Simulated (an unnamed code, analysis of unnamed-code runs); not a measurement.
# Levels of the substitutional impurity Mn_B in BP (F-43m)

Wanted: the transition levels of a substitutional impurity in BP (F-43m), from a cell of 64 host atoms with 1 B taken out and 1 Mn put in.

Method: place-levels on PBE+U runs: charge-transition levels and formation energies with image-charge correction and potential alignment at the atomic sites, in the unnamed code.

## Step 1: Set-up

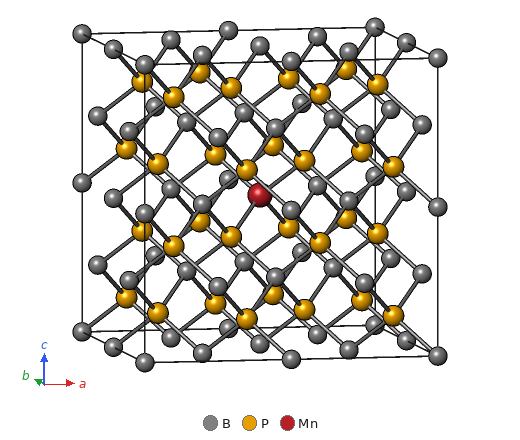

The starting structure, seen slightly off an axis (boron grey, phosphorus orange, manganese red). Bonds to atoms that aren't drawn are left out. Some periodic images of atoms are drawn too.

The cell holds 64 atoms: 31 B, 32 P and 1 Mn. Cell: a = 9.097 Å, b = 9.097 Å, c = 9.097 Å, α = 90.0°, β = 90.0°, γ = 90.0°. It derives from BP (space group F-43m). Nearest the centre at fractional (0.500, 0.500, 0.500): Mn57 at 0.00 Å, P31 at 1.97 Å, P53 at 1.97 Å, P8 at 1.97 Å, P46 at 1.97 Å, B28 at 3.22 Å, B19 at 3.22 Å, B12 at 3.22 Å.

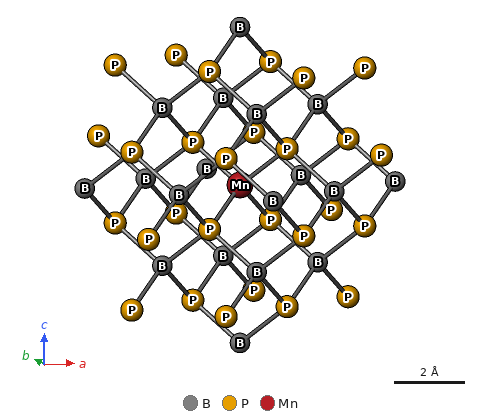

The atoms within 5 Å of the centre.

Screening for the image-charge correction: ε∞ = 9.16, ε0 = 9.26, computed on the host (DFPT, PBE).

The cell's shortest repeat is 9.1 Å.

## Step 2: The runs of each charge state

Levels follow from differences of total energies between charge states, each relaxed by itself.

Each atom starts 0.05 Å or so off its site in a random direction: a symmetric start keeps its symmetry, and would miss off-centre moves and Jahn–Teller distortions. Forces are taken at the zone centre alone. The cell holds 1 electron more than the neutral one, with a uniform background that keeps it neutral on the whole. The moment is locked at 5 μB to get this spin state; other moments, where tried, are runs of their own.

The sampling was tested on the host first: at the k-points planned (1x1x1 Gamma-centred) its energy lies 0.105 eV an atom from the dense-mesh value, so the final energies take a denser sampling.

One state's input; the others differ in charge, spin, start and seed, and in occupations where the table says so.

Input file qm1_M5.relax_smeared/input.yaml:

```yaml
crystal:
  lattice:
    - [9.09680938, 0.0, 0.0]
    - [0.0, 0.0, -9.09680938]
    - [0.0, 9.09680938, 0.0]
  atoms:
    - { symbol: B, position: [0.0, 0.0, 0.0] }
    - { symbol: B, position: [0.0, 0.25, 0.25] }
[... 5 atom lines left out ...]
    - { symbol: P, position: [0.375, 0.375, 0.375] }
[... 3 atom lines left out ...]
    - { symbol: B, position: [0.25, 0.25, 0.5] }
[... 2 atom lines left out ...]
    - { symbol: P, position: [0.375, 0.125, 0.625] }
[... 3 atom lines left out ...]
    - { symbol: B, position: [0.25, 0.5, 0.25] }
[... 7 atom lines left out ...]
    - { symbol: B, position: [0.25, 0.5, 0.75] }
    - { symbol: B, position: [0.25, 0.75, 0.5] }
[... 2 atom lines left out ...]
    - { symbol: P, position: [0.375, 0.625, 0.625] }
[... 2 atom lines left out ...]
    - { symbol: B, position: [0.5, 0.25, 0.25] }
[... 2 atom lines left out ...]
    - { symbol: P, position: [0.625, 0.125, 0.375] }
[... 4 atom lines left out ...]
    - { symbol: B, position: [0.5, 0.25, 0.75] }
[... 1 atom line left out ...]
    - { symbol: B, position: [0.75, 0.25, 0.5] }
[... 1 atom line left out ...]
    - { symbol: P, position: [0.625, 0.375, 0.625] }
[... 3 atom lines left out ...]
    - { symbol: B, position: [0.5, 0.75, 0.25] }
    - { symbol: B, position: [0.75, 0.5, 0.25] }
[... 1 atom line left out ...]
    - { symbol: P, position: [0.625, 0.625, 0.375] }
[... 3 atom lines left out ...]
    - { symbol: Mn, position: [0.5, 0.5, 0.5], spin: 5.0 }
    - { symbol: B, position: [0.5, 0.75, 0.75] }
    - { symbol: B, position: [0.75, 0.5, 0.75] }
    - { symbol: B, position: [0.75, 0.75, 0.5] }
[... 1 atom line left out ...]
    - { symbol: P, position: [0.625, 0.875, 0.625] }
[... 1 atom line left out ...]
    - { symbol: P, position: [0.875, 0.875, 0.875] }
  host:
    repeats: [2, 2, 2]
    atoms:
      - { symbol: B, position: [0.0, 0.0, 0.0] }
      - { symbol: B, position: [0.0, 0.5, 0.5] }
      # ... 6 more atoms of the perfect host
total_charge: -1
basis:
  ecutwfc: 420
  xc_grid: 2
hamiltonian:
  xc: pbe
  hubbard: { sites: [{ species: Mn, l: d, u_eff: 2.0 }] }
kpoints:
  mp_grid: { grid: [1, 1, 1] }
magnetization:
  spin_polarized: true
  initial_magnetization: 5
  spin_locking: { lock_magnetization: hard }
scf:
  occupations: { method: fermi_dirac, width: 0.01 }
  max_iter: 100
output:
  forces: true
  charged_corrections:
    epsilon: 9.16
    static_epsilon: 9.26
    defect_position: [0.5, 0.5, 0.5]
relax:
  f_tol: 0.01
  max_steps: 80
  random_displacement: { amplitude: 0.05, seed: 6221 }
checkpoint:
  write: "../qm1_M5.relax_smeared.run"
  compress: false
  write_wavefunctions: true
  write_every: 100000
```

Command:

```console
dft run input.yaml --threads 4 --pin off --max-ram 7536MiB --backend cpu --events-out ev --progress --plain --runs-dir out
```

The relaxed structure is kept and the sampling changed to a 2×2×2 shifted mesh.

The run of this state that the levels use, under PBE+U (2 eV):

Input file qm1_M5.point/input.yaml:

```yaml
crystal:
  checkpoint: "../qm1_M5.relax_smeared.run"
  host: checkpoint
total_charge: -1
basis:
  ecutwfc: 420
  xc_grid: 2
hamiltonian:
  xc: pbe
  hubbard: { sites: [{ species: Mn, l: d, u_eff: 2.0 }] }
kpoints:
  mp_grid: { grid: [2, 2, 2], shift: [0.5, 0.5, 0.5] }
magnetization:
  spin_polarized: true
  initial_magnetization: 5
  spin_locking: { lock_magnetization: hard }
scf:
  occupations: { method: fermi_dirac, width: 0.01 }
  max_iter: 100
output:
  forces: true
  eigenvalues: true
  charged_corrections:
    epsilon: 9.16
    static_epsilon: 9.26
    defect_position: [0.5, 0.5, 0.5]
  eigenstates: { localisation: true }
  populations: true
  efg: {}
checkpoint:
  read: "../qm1_M5.relax_smeared.run"
  write: "../qm1_M5.point.run"
  compress: false
  write_wavefunctions: false
  write_every: 100000
```

Relaxations under PBE+U (2 eV) (U: Mn d 2.0 eV) at the zone centre alone; times on 4 threads of Arm Neoverse V2, shared host:

| charge | moment (μB) | occupations | outcome | steps | largest displacement against the far atoms (Å) | time |
| --- | --- | --- | --- | --- | --- | --- |
| 0 | 4 | fermi-dirac | converged | 11 | 0.26 | 78 s |
| −1 | 5 | fermi-dirac | converged | 5 | 0.26 | 75 s |
| 0 | 2 | fermi-dirac | converged | 16 | 0.34 | 2.5 min |

Single points under PBE+U (2 eV) (U: Mn d 2.0 eV) at a 2×2×2 shifted mesh; times on 4 threads of Arm Neoverse V2, shared host:

```
charge  moment (μB)  occupations    outcome     time
     0            4  fermi-dirac  converged     82 s
    −1            5  fermi-dirac  converged     78 s
     0            2  fermi-dirac  converged  1.7 min
```

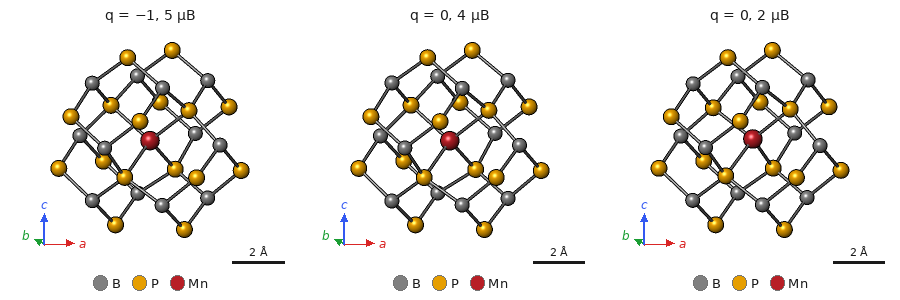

The structures near the centre after relaxation with PBE+U (2 eV), by charge.

Distances (Å) from Mn57 to the nearest atoms after relaxation with PBE+U (2 eV):

```csv
charge,moment (μB),1.,2.,3.,4.,5.,6.
−1,5,P 2.23,P 2.23,P 2.23,P 2.23,B 3.27,B 3.27
0,4,P 2.22,P 2.22,P 2.22,P 2.22,B 3.25,B 3.25
0,2,P 2.16,P 2.17,P 2.17,P 2.17,B 3.14,B 3.19
```

## Step 3: Levels against the band edges, PBE+U

A charged cell interacts with its images and the background, and its potential has another zero than the host's. place-levels removes the first by a point-charge model, screened by the static dielectric constant since the ions have relaxed around the charge, and the second by comparing potentials at atoms far from the defect.

The host is a run of the defect-free crystal in the same cutoffs, grids and k-points, so that basis and sampling errors cancel in part in the differences. The host is run in a cell of 8 atoms on a matching mesh. Its band edges are searched through the zone by a band path, so the gap is smaller than, or equal to, that on the mesh.

Input file levels.point.yaml:

```yaml
host:
  run: host.point.run
states: [q0_M4.point.run, qm1_M5.point.run, q0_M2.point.run]
geometry_from:
  q0_M4.point.run: q0_M4.relax_smeared.run
  qm1_M5.point.run: qm1_M5.relax_smeared.run
  q0_M2.point.run: q0_M2.relax_smeared.run
epsilon: 9.16
static_epsilon: 9.26
vertical:
  - { from: qm1_M5.point.run, to: qm1_M5.point_neutral.run }
```

Command:

```console
dft place-levels levels.point.yaml -- --threads 4 --pin off --max-ram 7536MiB
```

Numbers of over 12 decimals in the logs are rounded to 6 here.

Log:

```text
[... repeated set-up lines and file paths are left out, and long positions are rounded to six places ...]
(0/-1) 0.800 eV above the valence edge, 0.449 eV under the conduction edge
vertical -1 to 0: no energy, since no alignment is typed
  the change from vertical[0].from (qm1_M5.point.run) to vertical[0].to (qm1_M5.point_neutral.run): by its potential at epsilon 9.16 it stands at 0.500 0.500 0.500, with an rms radius of about 3.5 Å (2.0 2.0 2.0 Å across the planes of the cell's vectors); [...]
  edges by pbe, gap 1.249 eV; the host is sampled to repeats of 25.73 Å
  the defect's cells are sampled to repeats of 25.73 Å, like sampling
  charge 0: +0.000 eV for its dipole among its images, +0.000 omitted
  charge -1: -32926.4754 eV with its correction of -0.030 eV, at epsilon 9.26, aligned at sites: +0.2729 eV, mean over 35 atomic sites at or beyond 4.55 Å from the defect at [0.5000, 0.5000, 0.5000], with +0.000000 for the charge's moments and without [...]
  charge 0: states[2] (q0_M2.point.run) stands 0.279 eV higher, with a moment of 2.00 μB against 4.00
  of states[0] (q0_M4.point.run): its alignment with the host at atomic sites is doubtful: the mean over the far sites moves by -0.0714 eV from their farther parts to their nearer, more than 0.05 eV. [...]
  of states[1] (qm1_M5.point.run): it parts from the run at its places by a charge that spreads by about 2 Å along one vector (1.6 Å or more is wide), by its potential at epsilon 9.16, taken for that of held ions (one typed too small widens it), where the [...]
  of states[2] (q0_M2.point.run): its displacements don't fall off away from the defect: farther atoms stand 0.011 Å off the host's places. [...]
  of vertical[0].from (qm1_M5.point.run): it parts from the run at its places by a charge that spreads by about 2 Å along one vector (1.6 Å or more is wide), by its potential at epsilon 9.16, taken for that of held ions (one typed too small widens it), where [...]
  vertical[0].to (qm1_M5.point_neutral.run): levels filled in part (TS 0.014 eV): its energy is of no whole electron's
  of vertical[0].to (qm1_M5.point_neutral.run): filled_band_counts_differ_across_k_points
```

It took 0.27 s on 4 threads of Arm Neoverse V2, shared host.

Levels between the charges placed, in eV above the valence top:

```csv
,gap (eV),(0/−1)
PBE+U,1.25,0.80
```

Corrections by state:

```
charge  moment (μB)  image terms and alignment (eV)  band filling (eV)  ε used  over the lowest of its charge, as the program ranks them, band filling apart (eV)
     0          4.0                           0.000                  -       -                                                                              0.000
    −1          5.0                          -0.030                  -    9.26                                                                              0.000
     0          2.0                           0.000                  -       -                                                                              0.279
```

The charged structures listed were also run neutral, and place-levels reads from each pair, by the potential or the spins, how wide the charge is by which they differ; that can be the carrier of either run.

```
charge  rms radius (Å)  spread where it is widest against the cell (Å)  wide from (Å)  reading
    −1             3.5                                            2.04           1.58     wide
```

The neutral runs of these pairs need not share the spin of the lowest neutral state, and very wide values only mean spread over the cell.

From the program's caveats on the states, each cut to its opening words:

- charge 0 (4 μB): its alignment with the host at atomic sites is doubtful: the mean over the far sites moves by -0.0714 eV from their farther parts to their nearer, more than [...]
- charge −1 (5 μB): it parts from the run at its places by a charge that spreads by about 2 Å along one vector (1.6 Å or more is wide), by its potential at epsilon 9.16, taken for [...]
- charge −1 (5 μB): its alignment with the host at atomic sites is doubtful: the mean over the far sites moves by -0.1179 eV from their farther parts to their nearer, more than [...]
- charge 0 (2 μB): its displacements don't fall off away from the defect: farther atoms stand 0.011 Å off the host's places

Charge transition levels, in eV, zero at the valence-band top of the host:

|  | conduction bottom | valence top |
| --- | --- | --- |
| Mn_B | 1.25 | 0.00 |

```csv
,level,energy (eV)
Mn_B,(0/−1),0.80
```

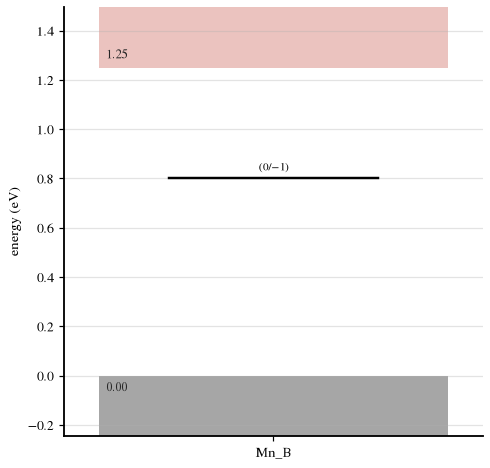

Charge transition levels. Shaded: valence and conduction bands.

## Step 4: What a wrong or other choice does

In this try the input is made faulty on purpose, to show what that does.

Another version of the file is tried.

levels.try0.yaml is levels.point.yaml with these lines changed:

```diff
+chemical_potentials:
+  O: -432.0
```

Command:

```console
dft place-levels levels.try0.yaml -- --threads 4 --pin off --max-ram 7536MiB
```

Log:

```text
Error: YAML parse error: error: line 13 column 3: chemical_potentials.O: expected a mapping of `energy` and `dataset` (the content sha256 that the runs behind the energy print of the element's pseudopotential file), got a number
  --> <input>:13:3
   |
11 |   - { from: qm1_M5.point.run, to: qm1_M5.point_neutral.run }
12 | chemical_potentials:
13 |   O: -432.0
   |   ^ chemical_potentials.O: expected a mapping of `energy` and `dataset` (the content sha256 that the runs behind the energy print of the element's pseudopotential file), got a number
```

The change: chemical potentials as bare numbers.

The command refused this file.

## Step 5: What came out

- gap of the host: 1.25 eV (PBE+U)
- level (0/minus 1): 0.80 eV above the valence top
- lowest of the charges placed, just above the valence top (0.02 eV): 0
- lowest of the charges placed, just below the conduction bottom (0.02 eV): −1

In words: Of the charges placed (−1 and 0), the lowest changes at 0.80 eV (0/−1) above the valence top, in a gap of 1.25 eV. Charges above 0 and below −1 were not placed, so these runs say nothing of levels that involve them. States placed: 0 at 4 μB and 2 μB; −1 at 5 μB. Other spin states or structures, where not listed, weren't placed. The program doubts the alignment of potentials for at least one state, a sign that the cell is small. Keep in mind: the impurity's levels and spin depend on the U chosen (Mn d 2.0 eV); force components of up to 0.25 eV/Å remain in a run at the final settings.

[Logs are printed without paths, hosts, clocks, repeated set-up lines and the standing remarks that a program may print on its own settings, such as how far it seeks lower states.]

[Hosts, paths, dates, database ids (printed as entryN), source tags and the programs' standing remarks are cut or masked in the printed files.]

[Where a table of states has a column of steps, it counts the stored structures, which are thinned; the runs took as many ionic steps or more.]

[A defect's name tells the site on which it was built; relaxed atoms can leave that site.]

[For some hosts the program warned that the k-mesh of the response run may be too coarse for force constants and the static dielectric constant; such warnings are not shown here.]
